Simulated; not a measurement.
# Charge state 0 of V_Ca in CaI2 (P-3m1), part 3 of 3

Wanted: the geometry of V_Ca at charge 0 in CaI2 (P-3m1), and the states that it brings. We take a cell of 54 host atoms with 1 Ca taken out.

Plane-wave PAW DFT, PBEsol and PBEsol with spin-orbit coupling; relaxation and single points of a defect supercell.

So far. Step 2 (Geometry, PBEsol): After 100 cycles the residual stands at 0.24, against 0.22 at cycle 51 and a least value of 0.033. The cap of 100 cycles in the input ended the loop. Step 3 (Relaxing the atoms): Among the atoms that came to bonding distance: I52–I51 3.30 Å (from 4.36); I27–I29 3.30 Å (from 4.36).

**4. Single point**

Level of this step: plane-wave PAW DFT, PBEsol; single point of a supercell; PAW set soft_1.

The energy is taken again at one point at (¼, ¼, ¼), on the same structure. This run also reports how far each state near the gap is spread, and the spin density at the nuclei.

The sampling is now one point at (¼, ¼, ¼).

Contents of q0_M2.semi/input.yaml:

```yaml
crystal:
  checkpoint: "../q0_M2.relax_smeared.run"
  host: checkpoint
basis:
  ecutwfc: 420
  xc_grid: 2
hamiltonian:
  xc: pbesol
  pseudopotentials: { kind: paw, paw: { folder: soft_1 }, xc_functional: pbe }
kpoints:
  mp_grid: { grid: [1, 1, 1], shift: [0.25, 0.25, 0.25] }
magnetization:
  spin_polarized: true
  initial_magnetization: 2
  spin_locking: { lock_magnetization: hard }
scf:
  occupations: { method: fermi_dirac, width: 0.01 }
  max_iter: 100
output:
  forces: true
  charged_corrections:
    epsilon: [3.92, 3.92, 3.49]
    static_epsilon: [6.75, 6.75, 4.08]
    defect_position: [0.666667, 0.666667, 0.5]
  eigenvalues: true
  eigenstates: { localisation: true }
  populations: true
  efg: {}
  write_density: true
  write_potential: true
  volumetric_format: npy
checkpoint:
  read: "../q0_M2.relax_smeared.run"
  write: "../q0_M2.semi.run"
  compress: false
  write_wavefunctions: false
  write_every: 100000
```

The run is started by

```console
$ dft run input.yaml --threads 6 --pin off --max-ram 65945MiB --backend cuda --events-out ev --progress --plain --runs-dir out
```

Numbers of over 12 decimals in the logs are rounded to 6 here.

Output:

```text
[...]
crystal.checkpoint: the structure is that of <dir>, a `relax` run, at its step 11: its result, under pbesol at a charge of 0 e; 53 atoms read, 0 with a starting moment; crystal.structure_sha256 for this input is
I: output.efg is read without spin–orbit coupling, which moves field gradients at and beside such atoms by some per cent and up to a factor of two; PAW files take it under magnetization.noncollinear and magnetization.spin_orbit
[...]
GPU FFT provider: cuFFT
GPU libraries: cuBLAS 13.8.2, cuFFT 12.4.0, cuSOLVER 12.3.4
Crystal: 53 atoms, lattice volume = 2182.153 Å³
Basis set: ecut = 420 eV, 42707 PW (Γ), exchange–correlation on 180×180×192 points (8 copies of the dense FFT grid, shifted against one another)
Bands: 471, of which v1, the nominal top of the filled ones, is band 391 counted from 1 (390 counted from 0)
Symmetry: 1 space group operations
[...]
k-points: 1
[...]
Stability of the state it starts from, as read at its close in the collinear treatment: not read negative (Ritz values of 1 − χ₀K, real part plus size of imaginary part, from 1.0 to 1.1, by its mixing steps under no symmetry); [...]
Starting moments: Σ|m| = 2 μB on 53 of 53 sites; this step starts from the density that it was given
[...]
GPU buffer pool allocated for 777600 grid points (all kernels)
[...]
iter 1 solved again at ethr=2.10e-6 eV; its pass at ethr=3.10e-3 eV (dr2=1.64e-2 eV) is discarded
[...]
SCF iter   7: F=-298140.656419 eV  HF=-298140.656419 eV  |F-HF|=4.01e-8  |Δ(HF+E_count)|=   2.56e-7  Δρ=3.21e-7 (↑3.06e-7 ↓3.21e-7)  dr2=1.61e-8  dr2_m=6.80e-11  M=2.000 μB ∫|m|=2.194 μB  ethr=1.28e-11  ⟨swp⟩=10.5  Hψ=6485  notcnv=0
SCF 1 converged in 7 iterations: F = -298140.656419 eV  dr2 = 1.61e-8
[...]
SCF converged after 7 iterations
[...]
Magnetization: 2.0000 μB (392.0000 up, 390.0000 down)
Absolute magnetization: 2.1308 μB (∫|ρ↑−ρ↓|, with the PAW one-centre terms)
[...]
Per-site moments (μB) at R_I (Å): [(7.080380443368653e-5, 1.278106), (0.000478274, 1.277632), (0.00360871, 1.264187), [... 50 left out ...]
Free energy (F): -298140.656419 eV
[...]
Internal energy: -298140.656419 eV  (E = F + TS)
E sigma→0 (E₀):  -298140.656419 eV
Fermi energy:    4.184762 (↑ 5.782949, ↓ 4.178286) eV
[...]
--- Forces (eV/Å), atoms counted from 1 ---
  atom   1  Ca    -0.00104398     0.00121423     0.00705786
  atom   2  I     -0.00142402     0.00044110     0.02608801
  [... 13 atoms left out ...]
  atom  16  Ca     0.01416186     0.00384203    -0.02389278
  [... 10 atoms left out ...]
  atom  27  I      0.03053499    -0.00360646    -0.02565603
  [... 1 atom left out ...]
  atom  29  I     -0.01870580     0.02134916     0.03151518
  [... 3 atoms left out ...]
  atom  33  I      0.01851841    -0.01263971     0.00091344
  atom  34  Ca    -0.00865771    -0.00533427     0.01526414
  [... 5 atoms left out ...]
  atom  40  Ca    -0.00107061     0.00949682     0.01440767
  [... 5 atoms left out ...]
  atom  46  Ca     0.00041984    -0.01372682    -0.02316608
  atom  47  I     -0.02415673     0.01675823    -0.00248660
  [... 3 atoms left out ...]
  atom  51  I      0.02307633    -0.02229056    -0.03202743
  atom  52  I     -0.03097189     0.00008070     0.02702814
  [... 1 atom left out ...]
  max |Σ_I F_I| component: 6.76e-6 eV/Å
--- PAW observables at the nuclei: V_zz in 10²¹ V/m², potentials from the cell's mean, atoms counted from 1 ---
  [... 30 lines on atoms farther from the defect left out ...]
  atom  16  Ca V_zz =    -1.117739   η = 0.8268   by run symmetry: allowed
            electrostatic potential = -2211.584693 V   contact ρ = 41548.480323 e/Å³   contact ρ_s (e/Å³): all electrons -0.018190, valence -0.018386
  [... 20 lines on atoms farther from the defect left out ...]
  atom  27  I  V_zz =   +55.673942   η = 0.0335   by run symmetry: allowed
[...]
atom  29  I  V_zz =   +55.735764   η = 0.0297   by run symmetry: allowed
[...]
atom  33  I  V_zz =   -11.443635   η = 0.2273   by run symmetry: allowed
[...]
atom  34  Ca V_zz =    -1.118831   η = 0.8064   by run symmetry: allowed
[...]
atom  40  Ca V_zz =    -1.124111   η = 0.7745   by run symmetry: allowed
[...]
atom  46  Ca V_zz =    -1.130541   η = 0.7741   by run symmetry: allowed
[...]
atom  47  I  V_zz =   -11.436536   η = 0.2257   by run symmetry: allowed
[...]
atom  51  I  V_zz =   +55.689599   η = 0.0304   by run symmetry: allowed
[...]
atom  52  I  V_zz =   +55.823673   η = 0.0333   by run symmetry: allowed
[...]
--- Band table (eV) ---
[...]
--- Löwdin populations: 53 sites ---
  site symbol       q [e]    m [muB]
     0     Ca      8.4817     0.0000
     1      I     17.5973     0.0006
  [... 13 atoms left out ...]
    15     Ca      8.4768    -0.0003
  [... 10 atoms left out ...]
    26      I     17.2939     0.4616
  [... 1 atom left out ...]
    28      I     17.2935     0.4620
  [... 3 atoms left out ...]
    32      I     17.6188     0.0252
    33     Ca      8.4768    -0.0004
  [... 5 atoms left out ...]
    39     Ca      8.4769    -0.0004
  [... 5 atoms left out ...]
    45     Ca      8.4769    -0.0004
    46      I     17.6187     0.0249
  [... 3 atoms left out ...]
    50      I     17.2932     0.4619
    51      I     17.2933     0.4626
  [... 1 atom left out ...]
  spilling = 0.007144 (of n_electrons = 782.000000)
```

Wall time 14 s (1 × NVIDIA H100 80GB HBM3 with 6 threads of AMD EPYC 7R13 (Zen 3), shared host); peak memory 2.1 GiB.

Under PBEsol at one point at (¼, ¼, ¼) the largest force component on this structure is 0.04 eV/Å.

From eigenstates.tsv, first k-point; energies on the run's zero. The participation number counts the atoms that a state is spread over, of 53; bands count from 0.

| spin | band | energy (eV) | occupation | participation | largest share on | share |
| --- | --- | --- | --- | --- | --- | --- |
| down | 384 | 3.563 | 1.00 | 28.8 | I26 | 0.05 |
| down | 385 | 3.622 | 1.00 | 23.6 | I47 | 0.10 |
| down | 386 | 3.692 | 1.00 | 18.1 | I33 | 0.12 |
| down | 387 | 3.731 | 1.00 | 17.8 | I33 | 0.13 |
| down | 388 | 3.929 | 1.00 | 4.5 | I47 | 0.33 |
| down | 389 | 3.986 | 1.00 | 5.6 | I33 | 0.30 |
| down | 390 | 4.371 | 0.00 | 5.6 | I29 | 0.22 |
| down | 391 | 4.439 | 0.00 | 4.9 | I52 | 0.23 |
| down | 392 | 7.578 | 0.00 | 20.9 | Ca1 | 0.07 |
| down | 393 | 7.578 | 0.00 | 21.1 | Ca31 | 0.07 |
| down | 394 | 7.688 | 0.00 | 15.6 | Ca4 | 0.12 |
| up | 386 | 3.661 | 1.00 | 26.0 | I41 | 0.07 |
| up | 387 | 3.710 | 1.00 | 17.6 | I47 | 0.14 |
| up | 388 | 3.811 | 1.00 | 8.9 | I27 | 0.16 |
| up | 389 | 3.873 | 1.00 | 9.8 | I47 | 0.16 |
| up | 390 | 3.904 | 1.00 | 8.6 | I33 | 0.21 |
| up | 391 | 3.996 | 1.00 | 6.2 | I33 | 0.27 |
| up | 392 | 7.577 | 0.00 | 21.6 | Ca43 | 0.07 |
| up | 393 | 7.577 | 0.00 | 20.9 | Ca31 | 0.07 |
| up | 394 | 7.679 | 0.00 | 16.1 | Ca4 | 0.12 |
| up | 395 | 7.700 | 0.00 | 16.8 | Ca22 | 0.10 |
| up | 396 | 7.818 | 0.00 | 7.2 | Ca4 | 0.25 |

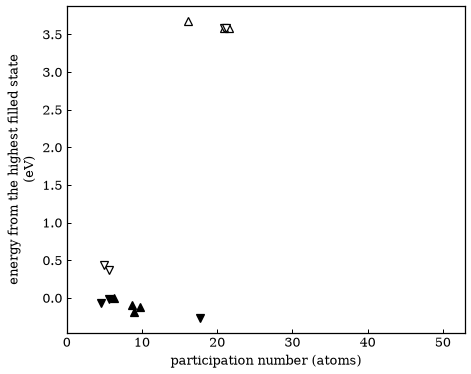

States next to the filling edge at the first k-point: energy against spread. Filled marks are occupied, open marks empty; triangles up and down are the spins.

Under PBEsol at one point at (¼, ¼, ¼), the highest filled state is spin up, spread over 6 of 53 atoms, and the lowest empty one, 0.37 eV above it, is spin down, spread over 6 of 53 atoms.

Valence electrons by atom (Löwdin), nearest atoms first, with the excess over far atoms of the same element, which can also hold differences between inequivalent host sites (the log counts sites from 0):

| atom | distance from the centre (Å) | electrons | excess |
| --- | --- | --- | --- |
| I51 | 2.56 | 17.293 | -0.301 |
| I29 | 2.57 | 17.293 | -0.301 |
| I27 | 2.60 | 17.294 | -0.301 |
| I52 | 2.63 | 17.293 | -0.301 |
| I47 | 3.49 | 17.619 | 0.024 |
| I33 | 3.49 | 17.619 | 0.024 |
| Ca16 | 4.37 | 8.477 | -0.004 |
| Ca46 | 4.38 | 8.477 | -0.004 |

The largest moments in the atoms' spheres: I52 0.33, I29 0.33, I51 0.33, I27 0.33, I33 0.02, I47 0.02 μB.

Contact couplings A = (2/3) μ0 ge μB gN μN ρs / (2S h), for each element's most abundant magnetic isotope:

| atom | isotope | distance from the centre (Å) | contact spin density (e/Å³) | A (MHz) |
| --- | --- | --- | --- | --- |
| I51 | 127I | 2.56 | 0.920 | 61.4 |
| I29 | 127I | 2.57 | 0.909 | 60.7 |
| I52 | 127I | 2.63 | 0.866 | 57.8 |
| I27 | 127I | 2.60 | 0.863 | 57.6 |
| I36 | 127I | 5.93 | 0.0805 | 5.4 |
| I44 | 127I | 5.94 | 0.0757 | 5.0 |
| I45 | 127I | 5.21 | 0.0539 | 3.6 |
| I35 | 127I | 5.23 | 0.0528 | 3.5 |
| I33 | 127I | 3.49 | -0.0445 | -3.0 |
| I47 | 127I | 3.49 | -0.0436 | -2.9 |

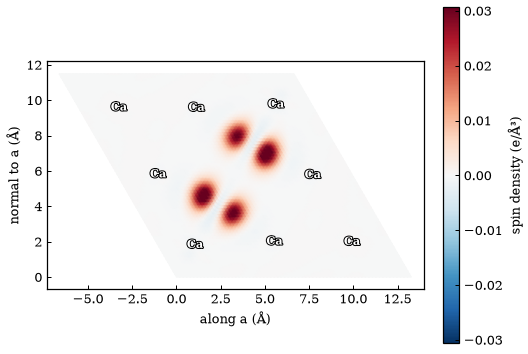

Spin density in the ab plane at fractional z = 0.500, through the centre, with atoms of Ca within 0.45 Å of it.

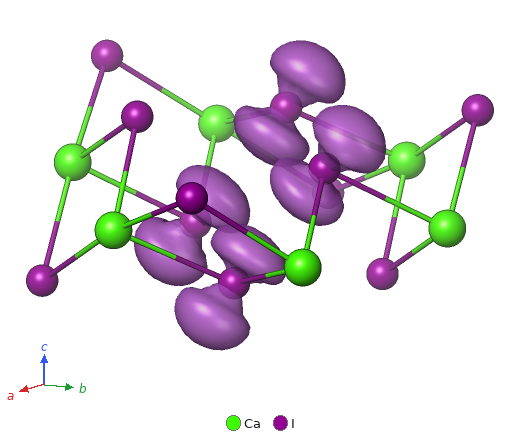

Surface of spin density = 0.035 e/Å³, which holds about 50 % of the integral of its size. Atoms within 5.5 Å of the centre are drawn.

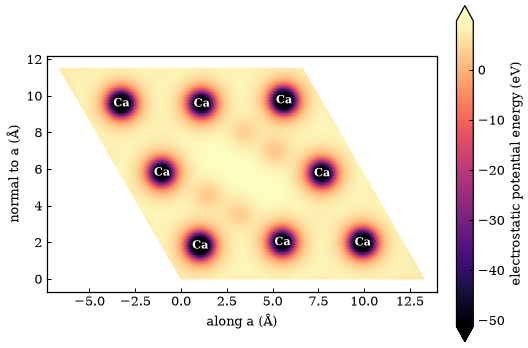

Electrostatic potential energy in the ab plane at fractional z = 0.500, through the centre, with atoms of Ca within 0.45 Å of it. With pseudopotentials it is smooth inside the atoms' cores, unlike the true potential.

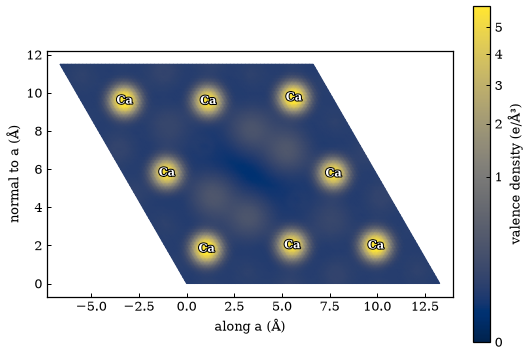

Valence density in the ab plane at fractional z = 0.500, through the centre, with atoms of Ca within 0.45 Å of it. It is the smooth field of the valence electrons, not physical close to the nuclei. The colour scale is stretched toward low values.

**5. Single point, PBEsol with spin-orbit coupling**

Spin–orbit coupling can split band edges and defect states; the structure is kept. This run also reports how far each state near the gap is spread.

Contents of q0_M2.soc/input.yaml:

```yaml
crystal:
  lattice:
    - [13.27952915, 8.0e-08, 0.0]
    - [-6.63976465, 11.50040955, 0.0]
    - [0.0, 0.0, 14.28858434]
  atoms:
    - { symbol: Ca, position: [-1.4e-05, 0.000138, -0.000153] }
    - { symbol: I, position: [0.112364, 0.22222, 0.1233] }
    - { symbol: I, position: [0.225498, 0.10835, 0.37267] }
    - { symbol: Ca, position: [0.011633, 0.012353, 0.500229] }
    - { symbol: I, position: [0.108118, 0.226376, 0.627744] }
    - { symbol: I, position: [0.221937, 0.112777, 0.876449] }
    - { symbol: Ca, position: [0.001073, 0.333667, 0.001445] }
    - { symbol: I, position: [0.11286, 0.556934, 0.123559] }
    - { symbol: I, position: [0.216248, 0.435398, 0.372027] }
    - { symbol: Ca, position: [-0.002312, 0.336845, 0.499342] }
    - { symbol: I, position: [0.128055, 0.558351, 0.620702], spin: 0.01, spin_axis: [0, 0, 1] }
    - { symbol: I, position: [0.222902, 0.445013, 0.87681] }
    - { symbol: Ca, position: [0.000608, 0.666863, 7.7e-05] }
    - { symbol: I, position: [0.111787, 0.88962, 0.122715] }
    - { symbol: I, position: [0.204983, 0.77643, 0.379942], spin: 0.01, spin_axis: [0, 0, 1] }
    - { symbol: Ca, position: [-0.005177, 0.665654, 0.52017] }
    - { symbol: I, position: [0.117034, 0.899274, 0.628456] }
    - { symbol: I, position: [0.221754, 0.777966, 0.875573] }
    - { symbol: Ca, position: [0.333418, 0.001143, -0.002318] }
    - { symbol: I, position: [0.445139, 0.222867, 0.122717] }
    - { symbol: I, position: [0.557411, 0.128617, 0.379918], spin: 0.011, spin_axis: [0, 0, 1] }
    - { symbol: Ca, position: [0.335725, -0.002097, 0.501477] }
    - { symbol: I, position: [0.434691, 0.216701, 0.628351] }
    - { symbol: I, position: [0.556639, 0.112728, 0.875627] }
    - { symbol: Ca, position: [0.334506, 0.334644, -5.5e-05] }
    - { symbol: I, position: [0.444989, 0.556966, 0.1226] }
    - { symbol: I, position: [0.560584, 0.470995, 0.408688], spin: 0.454, spin_axis: [0, 0, 1] }
    - { symbol: Ca, position: [0.32208, 0.322504, 0.500184] }
    - { symbol: I, position: [0.472908, 0.56216, 0.589331], spin: 0.453, spin_axis: [0, 0, 1] }
    - { symbol: I, position: [0.55642, 0.445207, 0.876967] }
    - { symbol: Ca, position: [0.333956, 0.667978, -0.00109] }
    - { symbol: I, position: [0.443789, 0.890647, 0.120346] }
    - { symbol: I, position: [0.545995, 0.788958, 0.354001], spin: 0.014, spin_axis: [0, 0, 1] }
    - { symbol: Ca, position: [0.33816, 0.669115, 0.480522] }
    - { symbol: I, position: [0.451138, 0.882748, 0.614744], spin: 0.017, spin_axis: [0, 0, 1] }
    - { symbol: I, position: [0.556653, 0.778172, 0.87512] }
    - { symbol: Ca, position: [0.666656, 0.000655, -0.000847] }
    - { symbol: I, position: [0.777765, 0.221954, 0.123535] }
    - { symbol: I, position: [0.898628, 0.118062, 0.372216] }
    - { symbol: Ca, position: [0.665212, -0.003705, 0.481028] }
    - { symbol: I, position: [0.776135, 0.206309, 0.620903], spin: 0.011, spin_axis: [0, 0, 1] }
    - { symbol: I, position: [0.889501, 0.111756, 0.87682] }
    - { symbol: Ca, position: [0.667799, 0.334079, -0.000111] }
    - { symbol: I, position: [0.778066, 0.556446, 0.124165] }
    - { symbol: I, position: [0.882167, 0.452028, 0.385959], spin: 0.017, spin_axis: [0, 0, 1] }
    - { symbol: Ca, position: [0.668301, 0.338622, 0.519884] }
    - { symbol: I, position: [0.787539, 0.545616, 0.647059], spin: 0.014, spin_axis: [0, 0, 1] }
    - { symbol: I, position: [0.890881, 0.443933, 0.878855] }
    - { symbol: Ca, position: [0.66726, 0.667359, -0.000187] }
    - { symbol: I, position: [0.777752, 0.889589, 0.122667] }
    - { symbol: I, position: [0.859906, 0.772668, 0.411638], spin: 0.452, spin_axis: [0, 0, 1] }
    - { symbol: I, position: [0.773258, 0.864406, 0.592391], spin: 0.455, spin_axis: [0, 0, 1] }
    - { symbol: I, position: [0.88943, 0.778101, 0.877025] }
  host:
    repeats: [3, 3, 2]
    atoms:
      - { symbol: Ca, position: [0.0, 0.0, 0.0] }
      - { symbol: I, position: [0.333333, 0.666667, 0.24712] }
      - { symbol: I, position: [0.666667, 0.333333, 0.75288] }
basis:
  ecutwfc: 420
  xc_grid: 2
hamiltonian:
  xc: pbesol
  pseudopotentials: { kind: paw_fr, paw: { folder: soft_1 }, xc_functional: pbe }
kpoints:
  mp_grid: { grid: [1, 1, 1], shift: [0.25, 0.25, 0.25] }
magnetization:
  noncollinear: true
  spin_orbit: true
scf:
  occupations: { method: fermi_dirac, width: 0.01 }
  max_iter: 100
output:
  forces: true
  charged_corrections:
    epsilon: [3.92, 3.92, 3.49]
    static_epsilon: [6.75, 6.75, 4.08]
    defect_position: [0.666667, 0.666667, 0.5]
  eigenvalues: true
  eigenstates: { localisation: true }
  populations: true
  write_density: true
  write_potential: true
  volumetric_format: npy
checkpoint:
  write: "../q0_M2.soc.run"
  compress: false
  write_wavefunctions: false
  write_every: 100000
```

Output:

```text
[...]
the 1×1×1 k-point mesh is summed at [0.25, 0.25, 0.25], [0.75, 0.75, 0.75]: the typed shift and that of its reverses -k, which spinors need beside moments or a U
[...]
GPU FFT provider: cuFFT
GPU libraries: cuBLAS 13.8.2, cuFFT 12.4.0, cuSOLVER 12.3.4
Crystal: 53 atoms, lattice volume = 2182.153 Å³
Basis set: ecut = 420 eV, 42707 PW (Γ), exchange–correlation on 180×180×192 points (8 copies of the dense FFT grid, shifted against one another)
Bands: 940, of which v1, the nominal top of the filled ones, is band 782 counted from 1 (781 counted from 0)
Symmetry: 1 space group operations
[...]
k-points: 2
Projection manifold: j_resolved (fully-relativistic pseudo-atomic orbitals)
[...]
Starting moments: Σ|m| = 1.918 μB on 12 of 53 sites
[...]
GPU buffer pool allocated for 777600 grid points (all kernels)
[...]
[... 5 atoms left out ...]
  atom  40  Ca     0.01278582     0.01704271     0.04109864
  [... 5 atoms left out ...]
  atom  46  Ca    -0.01332577    -0.02080375    -0.04952623
  atom  47  I     -0.04796893     0.03110375     0.01775032
  [... 3 atoms left out ...]
  atom  51  I      0.11737708    -0.07236028    -0.15147647
  atom  52  I     -0.11987581     0.05887467     0.14491067
  [... 1 atom left out ...]
  max |Σ_I F_I| component: 1.16e-7 eV/Å
--- Band table (eV) ---
[...]
--- Löwdin populations: 53 sites ---
  site symbol       q [e]
     0     Ca      8.4826
     1      I     17.5953
  [... 13 atoms left out ...]
    15     Ca      8.4778
  [... 10 atoms left out ...]
    26      I     17.3080
  [... 1 atom left out ...]
    28      I     17.3075
  [... 3 atoms left out ...]
    32      I     17.6012
    33     Ca      8.4778
  [... 5 atoms left out ...]
    39     Ca      8.4779
  [... 5 atoms left out ...]
    45     Ca      8.4779
    46      I     17.6014
  [... 3 atoms left out ...]
    50      I     17.3071
    51      I     17.3074
  [... 1 atom left out ...]
  spilling = 0.007199 (of n_electrons = 782.000000)
[key lines of the parts left out:]
SCF converged after 23 iterations
Magnetization: |M| = 1.6453 μB,  M = (-0.9070, +0.5529, +1.2565) μB
Free energy (F): -298248.203778 eV
Fermi energy:    4.370291 eV
```

Elapsed: 51 s, on 1 × NVIDIA H100 80GB HBM3 with 6 threads; peak memory 13 GiB.

Under PBEsol with spin-orbit coupling at one point at (¼, ¼, ¼) the largest force component on this structure is 0.15 eV/Å, so it isn't at rest in these settings.

Under PBEsol with spin-orbit coupling at one point at (¼, ¼, ¼), the highest filled state is spread over 12 of 53 atoms, and the lowest empty one, 0.33 eV above it, is spread over 6 of 53 atoms.

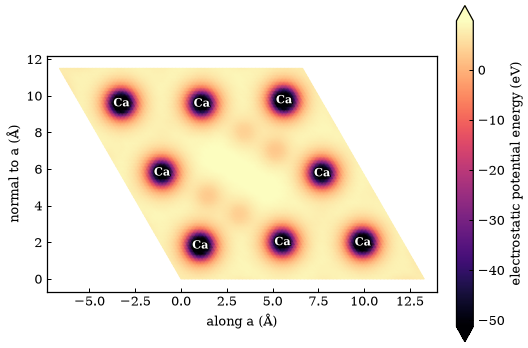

Electrostatic potential energy in the ab plane at fractional z = 0.500, through the centre, with atoms of Ca within 0.45 Å of it. With pseudopotentials it is smooth inside the atoms' cores, unlike the true potential.

**6. Results**

| Quantity | Value |
| --- | --- |
| charge | 0 |
| energy over the lowest state of this charge, uncorrected | 0.06 eV |
| energy gained in the first finished relaxation of this state as set up | 0.42 eV, from the randomly displaced start |
| largest displacement from the ideal sites (PBEsol) | 0.62 Å |
| atoms nearest to the centre (PBEsol) | I 2.56, I 2.57, I 2.60, I 2.63, I 3.49, I 3.49 Å |
| highest filled state at the first k-point (PBEsol, one point at (¼, ¼, ¼)) | spin up, spread over 6 of 53 atoms |
| lowest empty state at the first k-point (PBEsol, one point at (¼, ¼, ¼)) | 0.37 eV above it, spin down, spread over 6 of 53 atoms |
| largest moment in an atom's sphere (PBEsol, one point at (¼, ¼, ¼)) | 0.33 μB on I52, 2.6 Å from the centre; 3 others come within a tenth of that |
| largest contact hyperfine coupling (PBEsol, one point at (¼, ¼, ¼)) | 61 MHz (127I, I51) |
| highest filled state at the first k-point (PBEsol with spin-orbit coupling, one point at (¼, ¼, ¼)) | spread over 12 of 53 atoms |
| lowest empty state at the first k-point (PBEsol with spin-orbit coupling, one point at (¼, ¼, ¼)) | 0.33 eV above it, spread over 6 of 53 atoms |

What this shows: At charge 0 the cell relaxes by 0.42 eV from its start (a figure that depends in part on that start) in its first finished relaxation; after the last one (PBEsol) atoms stand up to 0.62 Å from the ideal sites; at the first k-point (PBEsol, one point at (¼, ¼, ¼)) the highest filled state is spread over 6 of 53 atoms and the lowest empty one lies 0.37 eV above it. place-levels (PBEsol with spin-orbit coupling) holds charge 0 at 0 μB (lowest) and 2 μB (0.06 eV over the lowest), and puts (0/−1) at 0.30 eV above the valence top, with a gap of 3.20 eV. Another run of this charge, with another spin or start, lies 0.06 eV lower under PBEsol with spin-orbit coupling at one point at (¼, ¼, ¼), a margin that sampling or further relaxation can turn. The energy fell by 0.419 eV from the randomly displaced start; against the sites as typed, I51 ends farthest off, by 0.62 Å, once the mean shift is taken out. Fixed occupations did not converge here, and a width of 0.01 eV did. What this leaves open (PBEsol results): one k-point off the zone centre stands for the whole zone; PBEsol makes the gap too small and tends to spread out bound carriers; spin–orbit coupling, which can matter with heavy atoms, is left out.

[Logs are printed without paths, hosts, clocks, repeated set-up lines and the standing remarks that a program may print on its own settings, such as how far it seeks lower states.]

[Hosts, paths, dates, database ids (printed as entryN), source tags and the programs' standing remarks are cut or masked in the printed files.]

[A defect's name tells the site on which it was built; relaxed atoms can leave that site.]

[For some hosts the program warned that the k-mesh of the response run may be too coarse for force constants and the static dielectric constant; such warnings are not shown here.]
